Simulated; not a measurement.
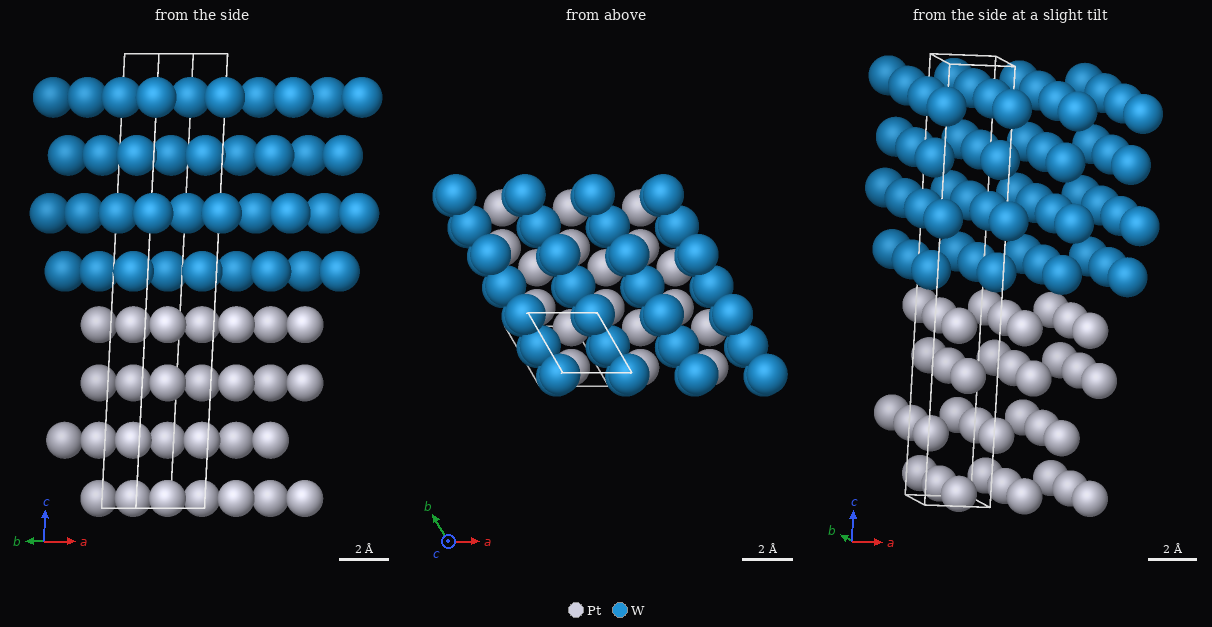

A spheres-only picture of a periodic stack of two materials, seen from the side, from above and from the side at a slight tilt; the box is the simulation cell in a reduced setting, and 3×3 cells are drawn in the plane (a layer on the cell's face shows at both ends).

Q: Which crystals and which planes make up the interface?

A: Pt (1 1 1) (Fm-3m, 4 atoms) and W (1 1 1) (Fm-3m, 4 atoms).

Q: Give the in-plane cell and the period of the stack.

A: The in-plane vectors are 2.81 and 2.81 Å long, those of Pt, to which W is strained; the stack repeats after 18.6 Å.

The atoms and the stacking vector were relaxed with the program, DFT PBE, scalar-relativistic, plane waves, PAW, the in-plane cell held. The two parents, named as they started, are listed structures, not always the stable forms, and thin layers can change their stacking on relaxation.

Time and hardware: the PBE cell relaxation behind this (8 atoms in its input) took 6.3 min on one thread of Arm Neoverse V1, with a peak memory of 0.81 GiB. The host was shared, and the program was a development build.
